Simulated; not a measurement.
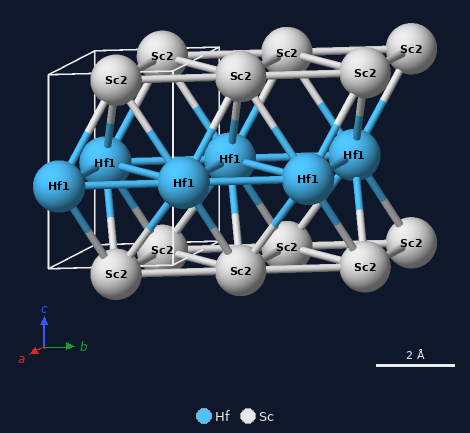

*The structure as given in the input (ball-and-stick view of the cell of the calculation, repeated 2 × 3 × 1, seen slightly off an axis; atoms are numbered from 1 in the order of the input). An atom can appear more than once, as a periodic image.*

Run report: HfSc, single-point calculation

HfSc (P-6m2, 2 atoms in the cell), computed with DFT r2SCAN, scalar-relativistic, plane waves, PAW, no spin polarisation.

The structure derives from a Materials Project entry. It belongs to a series of runs on one base structure; here: states of the whole zone by energy, transport at constant relaxation time. Figures and captions count atoms from 1; the log counts them from 0 in places.

## The input
```yaml
crystal:
  lattice:
    - [3.2401192524, 0.0, 0.0]
    - [-1.6200596262, 2.8060255839, 0.0]
    - [0.0, 0.0, 5.1041275023]
  atoms:
    - { symbol: Hf, position: [0.6666666667, 0.3333333333, 0.5] }
    - { symbol: Sc, position: [0.3333333333, 0.6666666667, 0.0] }
basis:
  ecutwfc: 500
  ecutrho_ratio: 4
kpoints:
  mp_grid: { grid: [12, 12, 8] }
hamiltonian:
  xc: r2scan
scf:
  occupations: { method: gaussian, width: 0.05 }
output:
  forces: true
  stress: true
  eigenvalues: true
  states_by_energy: { minimum_broadening: 0.025 }
```

Run on 4 threads of Arm Neoverse V1, 24 GiB of memory available, shared host.

Command:
```bash
dft run input.yaml --threads 4 --pin off --max-ram 9216MiB --backend cpu --events-out ev --progress --plain --runs-dir out
```

## The program's output
```
Engine: dft, aarch64-unknown-linux-gnu
Pseudopotentials: kind: paw
Pseudopotential: Hf, paw, valence charge 26, recommended cutoff 500 eV (meta_gga), Hf.paw
Pseudopotential: Sc, paw, valence charge 11, recommended cutoff 500 eV (meta_gga), Sc.paw
Functional definition: r2SCAN
  parameter k0 = 0.174
  parameter k1 = 0.065
  parameter a1 = 4.9479
  exchange = r2scan_x(k0 = k0, k1 = k1, a1 = a1)
  correlation = r2scan_c
Crystal: 2 atoms, lattice volume = 46.406 Å³
Basis set: ecut = 500 eV, 1141 PW (Γ), exchange–correlation on 96×96×160 points (64 copies of the dense FFT grid, shifted against one another)
Bands: 23, of which v1, the nominal top of the filled ones, is band 19 counted from 1 (18 counted from 0)
Symmetry: 12 space group operations
Space group: P-6m2 (ITA 187), of the structure as read, at distance tolerance 3.6e-5 Å
k-points: 95 of 1152 (time reversal used)
Non-local potential: Hf, projectors of the file, l = 0: 3, l = 1: 2, l = 2: 2, l = 3: 3
Non-local potential: Sc, projectors of the file, l = 0: 3, l = 1: 2, l = 2: 3, l = 3: 1
PAW form: soft (Blöchl's): semilocal exchange-correlation on the pseudo side does not see the compensation charge
PAW frozen core: Hf, regenerated for the run's functional (the file was generated under x = pbe(κ = 0.804, μ = 0.2195149727645171), c = pbe(β = 0.06672455060314922))
PAW frozen core: Sc, regenerated for the run's functional (the file was generated under x = pbe(κ = 0.804, μ = 0.2195149727645171), c = pbe(β = 0.06672455060314922))
PAW one-centre angular grid: Hf, 974 points (default); XC on 160 Gauss nodes
PAW one-centre angular grid: Sc, 590 points (default); XC on 160 Gauss nodes
Initial density: superposition of atomic densities (neutral atoms: chi_scale 0, normalization atom), corrected by the library's trained network
Initial wavefunctions: pseudopotential atomic-orbital guess
Functional: x = r2scan, c = r2scan; τ floored in thin density (d = 2e-4 eV/Å³)
SCF iter   1: F=—  HF=-17873.584475 eV  |F-HF|=—  |Δ(HF+E_count)|=         —  Δρ=1.29e-2  dr2=1.34e-1  dr2_τ=1.88e-2  ethr=1.77e-3  ⟨swp⟩=3.4  Hψ=7597  notcnv=0
preconditioner: auto → Kerker (q_TF=auto, 2.627 Å⁻¹)  [metal: Δε(μ)=0.020 eV  Ē_g=10.763 eV  σ=0.050 eV  W_gap=0.22  n_scr=22 (ndim 8)  ℏωp=25.0 eV  f_vac=0.000  D(μ)=2.70/eV (n_scr^D=22)]
SCF iter   2: F=—  HF=-17873.601736 eV  |F-HF|=—  |Δ(HF+E_count)|=   1.73e-2  Δρ=4.31e-3  dr2=9.20e-3  dr2_τ=2.76e-3  ethr=3.61e-4  ⟨swp⟩=2.0  Hψ=4339  notcnv=0  defer=32
SCF iter   3: F=—  HF=-17873.601269 eV  |F-HF|=—  |Δ(HF+E_count)|=   4.67e-4  Δρ=3.14e-3  dr2=3.78e-3  dr2_τ=1.93e-4  ethr=2.49e-5  ⟨swp⟩=2.3  Hψ=3313  notcnv=0  defer=32
SCF iter   4: F=—  HF=-17873.602202 eV  |F-HF|=—  |Δ(HF+E_count)|=   9.33e-4  Δρ=1.27e-3  dr2=8.10e-4  dr2_τ=6.00e-5  ethr=1.02e-5  ⟨swp⟩=2.9  Hψ=4009  notcnv=0  defer=32
SCF iter   5: F=—  HF=-17873.602317 eV  |F-HF|=—  |Δ(HF+E_count)|=   1.14e-4  Δρ=2.21e-4  dr2=2.07e-5  dr2_τ=3.46e-6  ethr=2.19e-6  ⟨swp⟩=2.1  Hψ=3713  notcnv=0  defer=32
SCF iter   6: F=—  HF=-17873.602327 eV  |F-HF|=—  |Δ(HF+E_count)|=   1.01e-5  Δρ=6.44e-5  dr2=2.19e-6  dr2_τ=1.56e-7  ethr=5.60e-8  ⟨swp⟩=2.0  Hψ=3903  notcnv=0  defer=32
SCF iter   7: F=—  HF=-17873.602325 eV  |F-HF|=—  |Δ(HF+E_count)|=   1.37e-6  Δρ=2.48e-5  dr2=3.23e-7  dr2_τ=2.80e-8  ethr=5.93e-9  ⟨swp⟩=2.0  Hψ=3867  notcnv=0  defer=32
SCF iter   8: F=—  HF=-17873.602325 eV  |F-HF|=—  |Δ(HF+E_count)|=   2.84e-8  Δρ=9.26e-6  dr2=1.10e-7  dr2_τ=2.55e-9  ethr=2.70e-10  ⟨swp⟩=5.7  Hψ=8648  notcnv=0
SCF iter   9: F=-17873.602325 eV  HF=-17873.602325 eV  |F-HF|=3.53e-10  |Δ(HF+E_count)|=   1.08e-8  Δρ=2.31e-6  dr2=2.59e-9  dr2_τ=7.80e-11  ethr=2.70e-10  ⟨swp⟩=4.6  Hψ=7890  notcnv=0
SCF 1 converged in 9 iterations: F = -17873.602325 eV  dr2 = 2.59e-9
  greatest PAW one-centre occupation: 0.998 electrons in one spin orbital (limit 2), on the Hf atom at site 0 (counted from 0), in its partial waves of l = 3
```

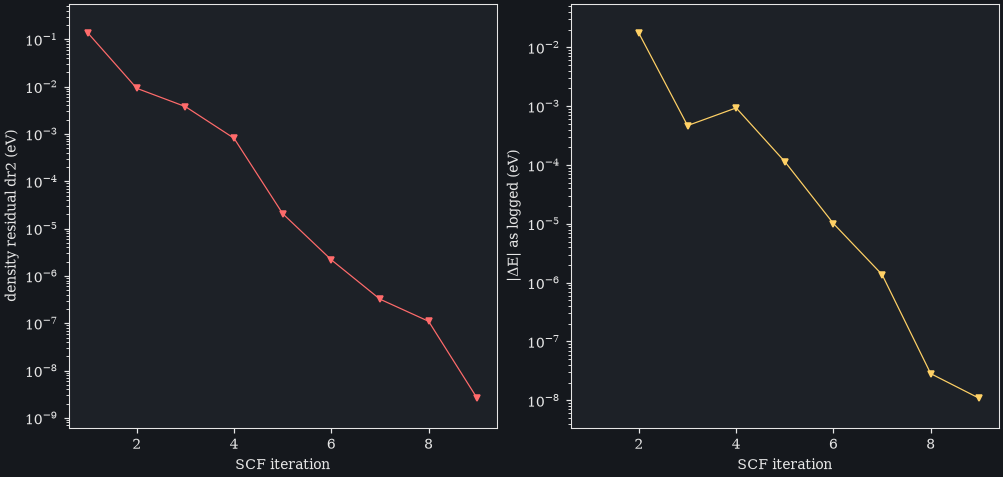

*Convergence of the self-consistent field: density residual dr2 and size of the energy change against the SCF iteration.*

The residual falls at every step.

```
NSCF: frozen V_eff on 8 k-points
SCF converged after 9 iterations
Free energy (F): -17873.602325 eV
Harris-Foulkes:  -17873.602325 eV  (|F-HF|=3.53e-10)
Internal energy: -17873.598817 eV  (E = F + TS)
E sigma→0 (E₀):  -17873.600571 eV
Entropy (-TS):   -0.003509 eV (-1.754 meV/atom)
Fermi energy:    14.353826 eV
--- Per-component energies (eV) ---
  E_band       = -240.387428
  E_kinetic    = 684.243331
  E_local      = -6889.506025  (includes V_loc(G=0)·N_el)
  E_nonlocal   = -1167.282880
  E_hartree    = 3121.336415
  E_xc         = -383.117433
  E_vxc        = -434.253337  (∫ρ·V_xc dr)
  E_paw        = -7915.774444  (= ΣΔE_a)
  E_vpaw       = 1299.987155  (= ΣTr[D̂ρ^β])
  E_aug_tail   = 0.000004  (compensation charges beyond the density's cutoff)
  E_vtau       = 23.750640  (kinetic-family band-sum trace: ∫τ·v_τ [+ j·A + Jᵃ·Aᵃ] dr)
  E_ewald      = -5323.580814
  E_core_change = 0.083030  (= ΣΔE_core)
  E_smearing   = -0.003509  (= −TS)
  E_closure    = 0.000000  (closes the sum)
  Σ components = -17873.602325   (vs F -17873.602325, Δ=0.00e0)
--- Forces (eV/Å), atoms counted from 1 ---
  atom   1  Hf     0.00000000    -0.00000000     0.00000000
  atom   2  Sc     0.00000000     0.00000000    -0.00000000
  max |Σ_I F_I| component: 1.85e-17 eV/Å
--- Stress (GPa, compression-positive) ---
        0.074394       0.000000       0.000000
        0.000000       0.074394      -0.000000
        0.000000      -0.000000      -0.207190
  P = ⅓ Tr σ = -0.0195 GPa (-0.195 kbar)
--- Band table (eV; the first three rows and the last of 95) ---
  k-point 0: bands = ["-49.1853", "-36.9167", "-17.3081", "-16.8929", "-16.8929", "-14.5377", "-14.3882", "-14.3882", "2.3669", "2.3863", "2.3863", "2.3885", "2.3952", "2.3952", "2.4629", "7.8106", "11.7791", "14.9436", "16.1143", "16.1143", "16.4205", "16.7909", "16.7909"]
  k-point 1: bands = ["-49.1853", "-36.9168", "-17.3033", "-16.8928", "-16.8928", "-14.5450", "-14.3884", "-14.3884", "2.3667", "2.3864", "2.3864", "2.3886", "2.3952", "2.3952", "2.4629", "7.9287", "11.6753", "14.8383", "16.0481", "16.0481", "16.3184", "16.7013", "16.7013"]
  k-point 2: bands = ["-49.1852", "-36.9169", "-17.2918", "-16.8925", "-16.8925", "-14.5627", "-14.3888", "-14.3888", "2.3663", "2.3866", "2.3866", "2.3887", "2.3952", "2.3952", "2.4629", "8.2632", "11.3345", "14.6940", "15.9486", "15.9486", "16.0422", "16.4918", "16.4918"]
  k-point 94: bands = ["-49.1489", "-36.8658", "-17.2623", "-17.2445", "-17.2034", "-14.6225", "-14.6115", "-14.5070", "2.3754", "2.3769", "2.3890", "2.3942", "2.3955", "2.4035", "2.4434", "13.4142", "13.5854", "13.6658", "13.6726", "14.2824", "14.6715", "17.1939", "17.2905"]
```

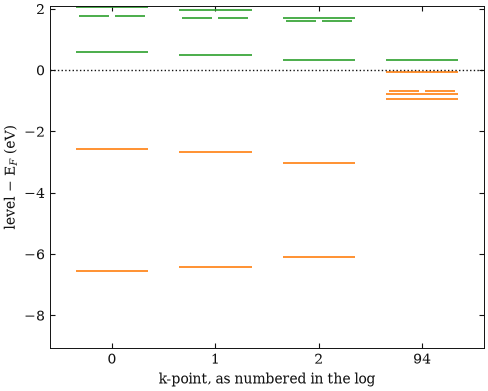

*Kohn–Sham levels near the Fermi level (dotted) at the few k-points that the log prints; levels within 0.02 eV of each other stand side by side.*

The system is metallic on the full mesh.

## Summary

| quantity | value |
| --- | --- |
| outcome | converged |
| space group (tolerance 0.01 Å) | P-6m2 (187) |
| electrons treated | 37 |
| free energy | −17873.6023 eV |
| Fermi energy | 14.354 eV |
| gap on the k-point mesh | none (metallic) |
| pressure | −0.02 GPa |
| largest force (length of the vector) | under 0.001 eV/Å |
| wall time | 4.2 min (CPU time 15 min) |
| peak memory | 1.5 GiB |

## Notes

Spin–orbit coupling is left out, which matters for Hf.
